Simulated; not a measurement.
# The substitutional impurity Ga_Al in Al2O3 (R-3c) at charge +1

One charge state (+1) of a substitutional impurity in Al2O3 (R-3c), run in a cell of 80 host atoms with 1 Al taken out and 1 Ga put in.

Main program and level: unnamed code; plane-wave PAW DFT, PBEsol; relaxation and single points of a defect supercell at fixed charge in a uniform background.

### 1. Starting point

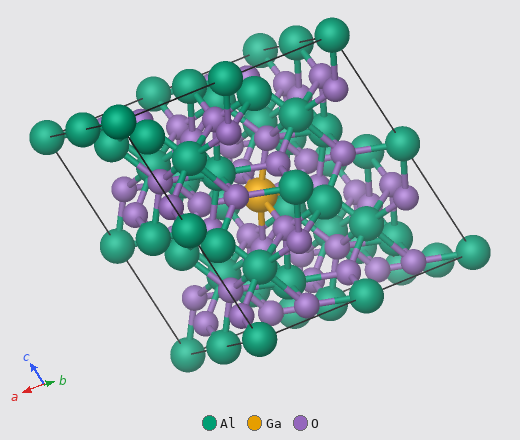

The cell as given, slightly off an axis (aluminium teal, gallium orange, oxygen purple). Bonds to atoms that aren't drawn are left out. Some periodic images of atoms are drawn too.

The cell holds 80 atoms: 31 Al, 1 Ga and 48 O. Cell: a = 10.278 Å, b = 10.278 Å, c = 10.278 Å, α = 55.3°, β = 55.3°, γ = 55.3°. It derives from Al2O3 (space group R-3c). Nearest the centre at fractional (0.426, 0.426, 0.426): Ga2 at 0.00 Å, O49 at 1.86 Å, O20 at 1.86 Å, O26 at 1.86 Å, O47 at 1.97 Å, O25 at 1.97 Å, O18 at 1.97 Å, Al1 at 2.66 Å. The cell carries charge +1.

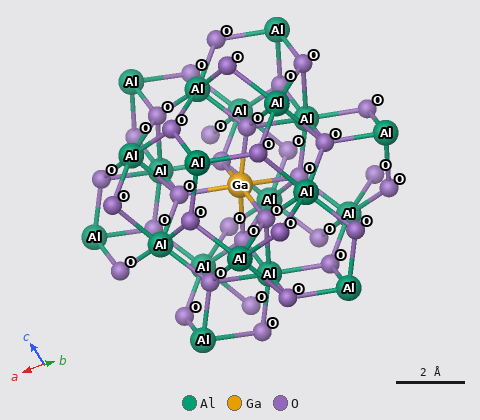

The atoms within 5 Å of the centre.

Screening for the image-charge correction: ε∞ = (3.29, 3.29, 3.26), ε0 = (9.66, 9.66, 11.75), from a response run on this crystal (DFPT, PBEsol) at that run's own cell.

The cell's shortest repeat is 9.5 Å.

The run is spin-polarised, with the moment locked to 1 μB.

### 2. Geometry, PBEsol

Random displacements of about 0.05 Å break the site symmetry at the start, so that the relaxation can reach a distorted minimum if there is one. Forces are taken at one point at (¼, ¼, ¼). The cell holds 1 electron fewer than the neutral one, with a uniform background that keeps it neutral on the whole. The electron count is odd, so at least one spin is unpaired; this run locks the moment at 1 μB.

qp1_M1.relax/input.yaml reads:

```yaml
crystal:
  lattice:
    - [4.77330533, 2.75586912, 8.67524507]
    - [-4.77330533, 2.75586912, 8.67524507]
    - [0.0, -5.51173823, 8.67524507]
  atoms:
    - { symbol: Al, position: [0.3239766, 0.3239766, 0.3239766] }
    - { symbol: Ga, position: [0.4260234, 0.4260234, 0.4260234] }
    - { symbol: Al, position: [0.0739766, 0.0739766, 0.0739766] }
    - { symbol: Al, position: [0.1760234, 0.1760234, 0.1760234] }
    - { symbol: O, position: [0.22208415, 0.02791585, 0.375] }
    - { symbol: O, position: [0.47208415, 0.125, 0.27791585] }
    - { symbol: O, position: [0.02791585, 0.375, 0.22208415] }
    - { symbol: O, position: [0.375, 0.22208415, 0.02791585] }
    - { symbol: O, position: [0.125, 0.27791585, 0.47208415] }
    - { symbol: O, position: [0.27791585, 0.47208415, 0.125] }
    - { symbol: Al, position: [0.3239766, 0.3239766, 0.8239766] }
    - { symbol: Al, position: [0.4260234, 0.4260234, 0.9260234] }
    - { symbol: Al, position: [0.0739766, 0.0739766, 0.5739766] }
    - { symbol: Al, position: [0.1760234, 0.1760234, 0.6760234] }
    - { symbol: O, position: [0.22208415, 0.02791585, 0.875] }
    - { symbol: O, position: [0.47208415, 0.125, 0.77791585] }
    - { symbol: O, position: [0.02791585, 0.375, 0.72208415] }
    - { symbol: O, position: [0.375, 0.22208415, 0.52791585] }
    - { symbol: O, position: [0.125, 0.27791585, 0.97208415] }
    - { symbol: O, position: [0.27791585, 0.47208415, 0.625] }
    - { symbol: Al, position: [0.3239766, 0.8239766, 0.3239766] }
    - { symbol: Al, position: [0.4260234, 0.9260234, 0.4260234] }
    - { symbol: Al, position: [0.0739766, 0.5739766, 0.0739766] }
    - { symbol: Al, position: [0.1760234, 0.6760234, 0.1760234] }
    - { symbol: O, position: [0.22208415, 0.52791585, 0.375] }
    - { symbol: O, position: [0.47208415, 0.625, 0.27791585] }
    - { symbol: O, position: [0.02791585, 0.875, 0.22208415] }
    - { symbol: O, position: [0.375, 0.72208415, 0.02791585] }
    - { symbol: O, position: [0.125, 0.77791585, 0.47208415] }
    - { symbol: O, position: [0.27791585, 0.97208415, 0.125] }
    - { symbol: Al, position: [0.3239766, 0.8239766, 0.8239766] }
    - { symbol: Al, position: [0.4260234, 0.9260234, 0.9260234] }
    - { symbol: Al, position: [0.0739766, 0.5739766, 0.5739766] }
    - { symbol: Al, position: [0.1760234, 0.6760234, 0.6760234] }
    - { symbol: O, position: [0.22208415, 0.52791585, 0.875] }
    - { symbol: O, position: [0.47208415, 0.625, 0.77791585] }
    - { symbol: O, position: [0.02791585, 0.875, 0.72208415] }
    - { symbol: O, position: [0.375, 0.72208415, 0.52791585] }
    - { symbol: O, position: [0.125, 0.77791585, 0.97208415] }
    - { symbol: O, position: [0.27791585, 0.97208415, 0.625] }
    - { symbol: Al, position: [0.8239766, 0.3239766, 0.3239766] }
    - { symbol: Al, position: [0.9260234, 0.4260234, 0.4260234] }
    - { symbol: Al, position: [0.5739766, 0.0739766, 0.0739766] }
    - { symbol: Al, position: [0.6760234, 0.1760234, 0.1760234] }
    - { symbol: O, position: [0.72208415, 0.02791585, 0.375] }
    - { symbol: O, position: [0.97208415, 0.125, 0.27791585] }
    - { symbol: O, position: [0.52791585, 0.375, 0.22208415] }
    - { symbol: O, position: [0.875, 0.22208415, 0.02791585] }
    - { symbol: O, position: [0.625, 0.27791585, 0.47208415] }
    - { symbol: O, position: [0.77791585, 0.47208415, 0.125] }
    - { symbol: Al, position: [0.8239766, 0.3239766, 0.8239766] }
    - { symbol: Al, position: [0.9260234, 0.4260234, 0.9260234] }
    - { symbol: Al, position: [0.5739766, 0.0739766, 0.5739766] }
    - { symbol: Al, position: [0.6760234, 0.1760234, 0.6760234] }
    - { symbol: O, position: [0.72208415, 0.02791585, 0.875] }
    - { symbol: O, position: [0.97208415, 0.125, 0.77791585] }
    - { symbol: O, position: [0.52791585, 0.375, 0.72208415] }
    - { symbol: O, position: [0.875, 0.22208415, 0.52791585] }
    - { symbol: O, position: [0.625, 0.27791585, 0.97208415] }
    - { symbol: O, position: [0.77791585, 0.47208415, 0.625] }
    - { symbol: Al, position: [0.8239766, 0.8239766, 0.3239766] }
    - { symbol: Al, position: [0.9260234, 0.9260234, 0.4260234] }
    - { symbol: Al, position: [0.5739766, 0.5739766, 0.0739766] }
    - { symbol: Al, position: [0.6760234, 0.6760234, 0.1760234] }
    - { symbol: O, position: [0.72208415, 0.52791585, 0.375] }
    - { symbol: O, position: [0.97208415, 0.625, 0.27791585] }
    - { symbol: O, position: [0.52791585, 0.875, 0.22208415] }
    - { symbol: O, position: [0.875, 0.72208415, 0.02791585] }
    - { symbol: O, position: [0.625, 0.77791585, 0.47208415] }
    - { symbol: O, position: [0.77791585, 0.97208415, 0.125] }
    - { symbol: Al, position: [0.8239766, 0.8239766, 0.8239766] }
    - { symbol: Al, position: [0.9260234, 0.9260234, 0.9260234] }
    - { symbol: Al, position: [0.5739766, 0.5739766, 0.5739766] }
    - { symbol: Al, position: [0.6760234, 0.6760234, 0.6760234] }
    - { symbol: O, position: [0.72208415, 0.52791585, 0.875] }
    - { symbol: O, position: [0.97208415, 0.625, 0.77791585] }
    - { symbol: O, position: [0.52791585, 0.875, 0.72208415] }
    - { symbol: O, position: [0.875, 0.72208415, 0.52791585] }
    - { symbol: O, position: [0.625, 0.77791585, 0.97208415] }
    - { symbol: O, position: [0.77791585, 0.97208415, 0.625] }
  host:
    repeats: [2, 2, 2]
    atoms:
      - { symbol: Al, position: [0.6479532, 0.6479532, 0.6479532] }
      - { symbol: Al, position: [0.8520468, 0.8520468, 0.8520468] }
      # ... 8 more atoms of the perfect host
total_charge: 1
basis:
  ecutwfc: 420
  xc_grid: 2
hamiltonian:
  xc: pbesol
  pseudopotentials: { kind: paw, paw: { folder: soft_1 }, xc_functional: pbe }
kpoints:
  mp_grid: { grid: [1, 1, 1], shift: [0.25, 0.25, 0.25] }
magnetization:
  spin_polarized: true
  initial_magnetization: 1
  spin_locking: { lock_magnetization: hard }
scf:
  occupations: { method: fixed }
  max_iter: 60
output:
  forces: true
  charged_corrections:
    epsilon: [3.29, 3.29, 3.26]
    static_epsilon: [9.66, 9.66, 11.75]
    defect_position: [0.426023, 0.426023, 0.426023]
relax:
  f_tol: 0.02
  max_steps: 80
  random_displacement: { amplitude: 0.05, seed: 9923 }
checkpoint:
  write: "../qp1_M1.relax.run"
  compress: false
  write_wavefunctions: true
  write_every: 100000
```

Started as:

```
$ dft run input.yaml --threads 4 --pin off --max-ram 7536MiB --backend cpu --events-out ev --progress --plain --runs-dir out
```

Numbers of over 12 decimals in the logs are rounded to 6 here.

Log:

```text
[... repeated set-up lines and file paths are left out, and long positions are rounded to six places ...]
Engine: dft, x86_64-unknown-linux-gnu
Pseudopotentials: kind: paw
Pseudopotential: Al, paw, valence charge 3, recommended cutoff 420 eV (normal), soft_1/Al.paw
Pseudopotential: Ga, paw, valence charge 13, recommended cutoff 420 eV (normal), soft_1/Ga.paw
Pseudopotential: O, paw, valence charge 6, recommended cutoff 420 eV (normal), soft_1/O.paw
Functional definition: PBEsol
  exchange = pbesol_x
  correlation = pbesol_c
Crystal: 80 atoms, lattice volume = 684.717 Å³
Basis set: ecut = 420 eV, 13355 PW (Γ), exchange–correlation on 144×144×144 points (8 copies of the dense FFT grid, shifted against one another)
Bands: 277, of which v1, the nominal top of the filled ones, is band 197 counted from 1 (196 counted from 0)
Symmetry: 1 space group operations
k-points: 1
Non-local potential: Al, projectors of the file, l = 0: 2, l = 1: 2, l = 2: 1
Non-local potential: Ga, projectors of the file, l = 0: 2, l = 1: 2, l = 2: 3, l = 3: 1
Non-local potential: O, projectors of the file, l = 0: 2, l = 1: 2, l = 2: 1
PAW form: soft (Blöchl's): semilocal exchange-correlation on the pseudo side does not see the compensation charge
PAW frozen core: Al, regenerated for the run's functional, and the local potential with it (the file was generated under x = pbe(κ = 0.804, μ = 0.219515), c = pbe(β = 0.066725))
PAW frozen core: Ga, regenerated for the run's functional, and the local potential with it (the file was generated under x = pbe(κ = 0.804, μ = 0.219515), c = pbe(β = 0.066725))
PAW frozen core: O, regenerated for the run's functional, and the local potential with it (the file was generated under x = pbe(κ = 0.804, μ = 0.219515), c = pbe(β = 0.066725))
PAW one-centre angular grid: Al, 110 points (default); XC on 64 Gauss nodes
PAW one-centre angular grid: Ga, 590 points (default); XC on 64 Gauss nodes
PAW one-centre angular grid: O, 110 points (default); XC on 64 Gauss nodes
Initial density: superposition of atomic densities (chi_scale 0.1, normalization cell, long waves kept (reshape's long-wave potential 0.37 eV rms))
Starting moments: Σ|m| = 1 μB on 80 of 80 sites
Initial wavefunctions: pseudopotential atomic-orbital guess
Functional: x = pbesol(κ = 0.804, μ = 0.123457), c = pbesol(β = 0.046)
SCF iter   1: F=—  HF=-47081.976930 eV  |F-HF|=—  |Δ(HF+E_count)|=         —  Δρ=6.27e-2 (↑6.27e-2 ↓6.16e-2)  dr2=9.95e1  dr2_m=6.48e-2  M=1.000 μB ∫|m|=1.008 μB  β_m=0.30  ethr=3.10e-3  ⟨swp⟩=5.0  Hψ=1660  notcnv=0  defer=156
preconditioner: auto → Resta (q_TF=auto, 2.487 Å⁻¹)  ε∞=3.3  [insulator: Δε(μ)=0.061 eV  Ē_g=18.568 eV  n_scr=174 (ndim 8)  ℏωp=28.1 eV  f_vac=0.000  ε∞_Penn≈3.3]
spin=Collinear: Resta preconditioning applied to the charge; magnetization (m = ρ↑ − ρ↓) channel mixes plain (no charge-response kernel on spin).
SCF iter   2: F=—  HF=-47060.191026 eV  |F-HF|=—  |Δ(HF+E_count)|=    2.18e1  Δρ=3.14e-2 (↑3.14e-2 ↓3.08e-2)  dr2=2.65e1  dr2_m=1.85e-2  M=1.000 μB ∫|m|=1.018 μB  β_m=0.44  ethr=3.10e-3  ⟨swp⟩=2.5  Hψ=971  notcnv=0  defer=157
SCF iter   3: F=—  HF=-47052.621739 eV  |F-HF|=—  |Δ(HF+E_count)|=    7.57e0  Δρ=1.31e-2 (↑1.25e-2 ↓1.31e-2)  dr2=2.63e0  dr2_m=1.54e-2  M=1.000 μB ∫|m|=1.056 μB  β_m=0.62  ethr=3.10e-3  ⟨swp⟩=2.5  Hψ=802  notcnv=0  defer=157
SCF iter   4: F=—  HF=-47052.265913 eV  |F-HF|=—  |Δ(HF+E_count)|=   3.56e-1  Δρ=9.58e-3 (↑5.34e-3 ↓9.58e-3)  dr2=1.32e0  dr2_m=5.65e-2  M=1.000 μB ∫|m|=1.105 μB  β_m=0.52  ethr=6.68e-4  ⟨swp⟩=2.0  Hψ=919  notcnv=0  defer=157
SCF iter   5: F=—  HF=-47052.057675 eV  |F-HF|=—  |Δ(HF+E_count)|=   2.08e-1  Δρ=5.31e-3 (↑1.61e-3 ↓5.31e-3)  dr2=3.33e-1  dr2_m=3.74e-2  M=1.000 μB ∫|m|=1.094 μB  β_m=0.54  ethr=3.36e-4  ⟨swp⟩=2.5  Hψ=601  notcnv=0  defer=157
SCF iter   6: F=—  HF=-47052.052655 eV  |F-HF|=—  |Δ(HF+E_count)|=   5.02e-3  Δρ=2.92e-3 (↑1.27e-3 ↓2.92e-3)  dr2=9.16e-2  dr2_m=9.62e-3  M=1.000 μB ∫|m|=1.094 μB  β_m=0.54  ethr=8.48e-5  ⟨swp⟩=3.0  Hψ=582  notcnv=0  defer=157
SCF iter   7: F=—  HF=-47052.046493 eV  |F-HF|=—  |Δ(HF+E_count)|=   6.16e-3  Δρ=1.39e-3 (↑7.10e-4 ↓1.39e-3)  dr2=1.88e-2  dr2_m=2.82e-3  M=1.000 μB ∫|m|=1.094 μB  β_m=0.64  ethr=2.33e-5  ⟨swp⟩=3.0  Hψ=645  notcnv=0  defer=157
SCF iter   8: F=—  HF=-47052.047563 eV  |F-HF|=—  |Δ(HF+E_count)|=   1.07e-3  Δρ=1.06e-3 (↑2.67e-4 ↓1.06e-3)  dr2=1.17e-2  dr2_m=1.49e-3  M=1.000 μB ∫|m|=1.099 μB  β_m=0.61  ethr=4.80e-6  ⟨swp⟩=2.0  Hψ=602  notcnv=0  defer=157
SCF iter   9: F=—  HF=-47052.046958 eV  |F-HF|=—  |Δ(HF+E_count)|=   6.06e-4  Δρ=8.41e-4 (↑1.56e-4 ↓8.41e-4)  dr2=6.11e-3  dr2_m=9.59e-4  M=1.000 μB ∫|m|=1.096 μB  β_m=0.49  ethr=2.98e-6  ⟨swp⟩=3.0  Hψ=741  notcnv=0  defer=157
SCF iter  10: F=—  HF=-47052.046995 eV  |F-HF|=—  |Δ(HF+E_count)|=   3.71e-5  Δρ=4.91e-4 (↑8.97e-5 ↓4.91e-4)  dr2=1.47e-3  dr2_m=3.87e-4  M=1.000 μB ∫|m|=1.100 μB  β_m=0.46  ethr=1.55e-6  ⟨swp⟩=1.0  Hψ=554  notcnv=0  defer=156
SCF iter  11: F=—  HF=-47052.046932 eV  |F-HF|=—  |Δ(HF+E_count)|=   6.33e-5  Δρ=2.10e-4 (↑5.93e-5 ↓2.10e-4)  dr2=3.75e-4  dr2_m=7.86e-5  M=1.000 μB ∫|m|=1.098 μB  β_m=0.51  ethr=3.74e-7  ⟨swp⟩=1.5  Hψ=404  notcnv=0  defer=157
[...]
relax step   2: F+E_penalty+E_count = -47053.28711380 eV  Δ(F+E_penalty+E_count) = -1.240e0 eV  max|allowed force component| = 9.684e-1 eV/Å  Δτ_max = 0.0547 Å  (8 SCF iters, dr2 threshold 1.00e-4 eV, accepted)
relax step   3: F+E_penalty+E_count = -47053.99824192 eV  Δ(F+E_penalty+E_count) = -7.111e-1 eV  max|allowed force component| = 2.115e-1 eV/Å  Δτ_max = 0.0624 Å  (8 SCF iters, dr2 threshold 5.86e-5 eV, accepted)
relax step   4: F+E_penalty+E_count = -47054.00785269 eV  Δ(F+E_penalty+E_count) = -9.611e-3 eV  max|allowed force component| = 7.427e-2 eV/Å  Δτ_max = 0.0147 Å  (8 SCF iters, dr2 threshold 2.79e-6 eV, accepted)
relax step   5: F+E_penalty+E_count = -47054.01151981 eV  Δ(F+E_penalty+E_count) = -3.667e-3 eV  max|allowed force component| = 6.510e-2 eV/Å  Δτ_max = 0.0125 Å  (12 SCF iters, accepted)
relax step   6: F+E_penalty+E_count = -47054.01448050 eV  Δ(F+E_penalty+E_count) = -2.961e-3 eV  max|allowed force component| = 1.224e-2 eV/Å  Δτ_max = 0.0042 Å  (8 SCF iters, dr2 threshold 5.23e-7 eV, accepted)
relax step   7: F+E_penalty+E_count = -47054.01448051 eV  Δ(F+E_penalty+E_count) = -5.537e-9 eV  max|allowed force component| = 1.218e-2 eV/Å  Δτ_max = 0.0000 Å  (3 SCF iters, accepted)
[...]
relax step   8: F+E_penalty+E_count = -47054.01452252 eV  Δ(F+E_penalty+E_count) = -4.202e-5 eV  max|allowed force component| = 5.077e-3 eV/Å  Δτ_max = 0.0007 Å  (7 SCF iters, accepted)
NSCF: frozen V_eff on 1 k-points
the band table was solved once a step of the walk had ended and its energy, with any forces and stress, was formed, with the checks that follow a solve (2845 applications of the Hamiltonian). They found nothing against the state; [...]
SCF converged after 7 iterations
Stability checked in part: among states of this total moment the steps that led to this state did not find it unstable. No probe was made; neither looks for a lower state of another moment (fixed_total_moment; see scf.lower_state_search)
Magnetization: 1.0000 μB (197.0000 up, 196.0000 down)
Absolute magnetization: 1.1091 μB (∫|ρ↑−ρ↓|, with the PAW one-centre terms)
Spin contamination: 0.0002 ħ² per cell (⟨S²⟩ above its minimum at these occupations)
Per-site moments (μB) at R_I (Å): [(-0.000202761, 0.768980), (0.000857055, 0.780732), (-0.000183184, 0.766415), [... 77 left out ...]
Free energy (F): -47054.014523 eV
Harris-Foulkes:  -47054.014523 eV  (|F-HF|=6.98e-10)
Internal energy: -47054.014523 eV  (E = F + TS)
E sigma→0 (E₀):  -47054.014523 eV
Fermi energy:    7.545849 (↑ 7.525145, ↓ 7.545849) eV
--- Per-component energies (eV) ---
  E_band       = 427.898795
  E_kinetic    = 9159.088064
  E_local      = -17506.654782  (includes V_loc(G=0)·N_el)
  E_nonlocal   = 2730.796452
  E_hartree    = 7055.957078
  E_xc         = -4691.338332
  E_vxc        = -5423.107817  (∫ρ·V_xc dr)
  E_paw        = -23682.056136  (= ΣΔE_a)
  E_vpaw       = -2644.175211  (= ΣTr[D̂ρ^β])
  E_aug_tail   = 0.037748  (compensation charges beyond the density's cutoff)
  E_ewald      = -20122.994725
  E_core_change = 3.150110  (= ΣΔE_core)
  E_smearing   = -0.000000  (= −TS)
  E_closure    = -0.000000  (closes the sum)
  E_deformation_potential = 18.635706  (in the stress; not in F)
  Σ components = -47054.014523   (vs F -47054.014523, Δ=0.00e0)
--- Forces (eV/Å), atoms counted from 1 ---
  atom   1  Al     0.00261404    -0.00038322    -0.00470701
  atom   2  Ga    -0.00507666     0.00062328    -0.00266288
  [... 15 atoms left out ...]
  atom  18  O     -0.00035091     0.00062744    -0.00217153
  [... 1 atom left out ...]
  atom  20  O      0.00154934     0.00029286    -0.00156263
  [... 4 atoms left out ...]
  atom  25  O      0.00128884     0.00040131     0.00191620
  atom  26  O     -0.00056212     0.00151448     0.00060893
  [... 20 atoms left out ...]
  atom  47  O      0.00320544    -0.00429010    -0.00327378
  [... 1 atom left out ...]
  atom  49  O      0.00378500    -0.00155126    -0.00119454
  [... 3 atoms left out ...]
  atom  53  Al    -0.00001925     0.00145658     0.00035054
  [... 9 atoms left out ...]
  atom  63  Al    -0.00053881     0.00093769     0.00256803
  [... 17 atoms left out ...]
  max |Σ_I F_I| component: 1.10e-5 eV/Å
--- Charged-cell corrections in eV (Makov–Payne, q = +1.000 e, ε = [9.660, 9.660, 11.750]) ---
  F (periodic)     = -47054.014523  (uncorrected; the corrections below are reported, never added to it)
  E_corr1          = +0.228800  (monopole, q²α_M/2ε̄L, of the cell on which ε is isotropic)
  F Makov-Payne    = -47053.785723  (F + E_corr1; no measured alignment; for a localised charge, not one spread in a band: unchecked)
  no potential alignment in this run, which stands beside a crystal: run the host's input off dft write-host-input, and read the two finished runs by dft place-levels (neither reads a slab, a wire or a sheet, whose cell leaves a vacuum)
--- Band table (eV) ---
  k-point 0 ↑: bands = ["-11.4983", "-10.9786", "-10.5446", "-10.5106", [... 269 left out ...] "20.6398", "20.6926", "20.7293", "20.7662"]
  k-point 0 ↓: bands = ["-11.4729", "-10.9521", "-10.5169", "-10.4846", [... 269 left out ...] "20.6497", "20.7029", "20.7399", "20.7719"]
--- Relaxed structure (8 steps of the walk, 8 accepted, 0 SCFs on fresh bases) ---
  F+E_penalty+E_count = -47054.01452252 eV   max|allowed force component| = 5.077e-3 eV/Å
  atoms:
    - { symbol: Al, position: [0.324382, 0.324373, 0.324503] }
    - { symbol: Ga, position: [0.427994, 0.428963, 0.428954] }
    [... 15 atoms left out ...]
    - { symbol: O, position: [0.375560, 0.216741, 0.529353] }
    [... 1 atom left out ...]
    - { symbol: O, position: [0.271770, 0.472967, 0.632258] }
    [... 4 atoms left out ...]
    - { symbol: O, position: [0.216717, 0.528237, 0.376806] }
    - { symbol: O, position: [0.472661, 0.632355, 0.271784] }
    [... 20 atoms left out ...]
    - { symbol: O, position: [0.528280, 0.375466, 0.217817] }
    [... 1 atom left out ...]
    - { symbol: O, position: [0.632126, 0.272062, 0.472532] }
    [... 3 atoms left out ...]
    - { symbol: Al, position: [0.574554, 0.071850, 0.574935] }
    [... 9 atoms left out ...]
    - { symbol: Al, position: [0.574182, 0.574855, 0.072698] }
    [... 17 atoms left out ...]
```

Elapsed: 2.2 min, on 4 threads of Intel Xeon Platinum 8175M at 2.50GHz (Skylake/Cascade Lake), shared host; peak memory 2.4 GiB.

Step by step:

```csv
step,energy less that of the first step (eV),largest force component (eV/Å)
1,0.0000,2.0369
2,-1.2402,0.9684
3,-1.9513,0.2115
4,-1.9609,0.0743
5,-1.9646,0.0651
6,-1.9676,0.0122
7,-1.9676,0.0122
8,-1.9676,0.0051
```

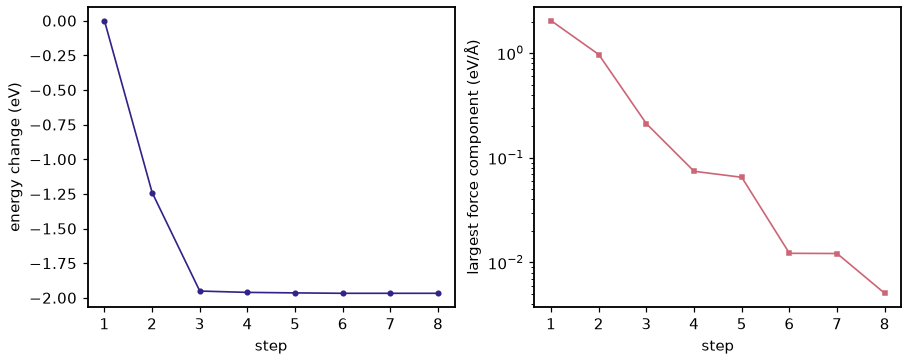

Energy and largest force along the relaxation.

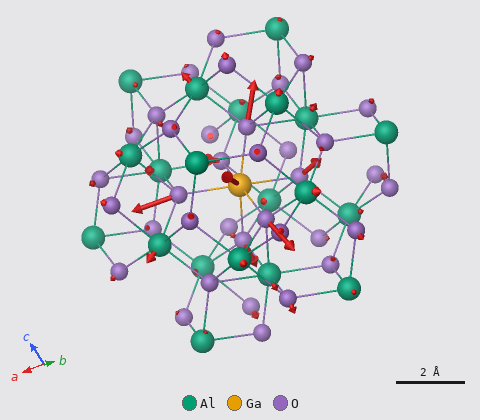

Displacements in the relaxation from the typed sites near the centre, exaggerated, the mean shift taken out; the longest in the cell stands for 0.07 Å.

The atoms that moved most (Å, from the sites as typed, ahead of the random displacement, the mean shift of all atoms taken out):

```csv
atom,dx,dy,dz,length
O26,-0.030,0.058,0.013,0.067
Ga2,-0.002,0.000,0.066,0.066
O49,0.064,0.004,0.013,0.065
O20,-0.031,-0.052,0.015,0.063
O18,0.030,-0.019,-0.031,0.047
O25,-0.025,-0.021,-0.030,0.045
O47,0.002,0.028,-0.032,0.043
Al41,0.014,0.015,0.010,0.023
```

The largest force component ends at 0.0051 eV/Å, within the tolerance of 0.02 eV/Å. The energy fell by 1.97 eV, counted from the randomly displaced start.

Neighbours of Ga2 at the end:

```csv
atom,distance (Å)
O20,1.893
O26,1.897
O49,1.898
O25,2.056
O47,2.060
O18,2.063
Al1,2.712
Al33,2.823
Al63,2.824
Al53,2.831
```

[end of part 1 of 2]

[Logs are printed without paths, hosts, clocks, repeated set-up lines and the standing remarks that a program may print on its own settings, such as how far it seeks lower states.]

[Hosts, paths, dates, database ids (printed as entryN), source tags and the programs' standing remarks are cut or masked in the printed files.]

[A defect's name tells the site on which it was built; relaxed atoms can leave that site.]

[For some hosts the program warned that the k-mesh of the response run may be too coarse for force constants and the static dielectric constant; such warnings are not shown here.]
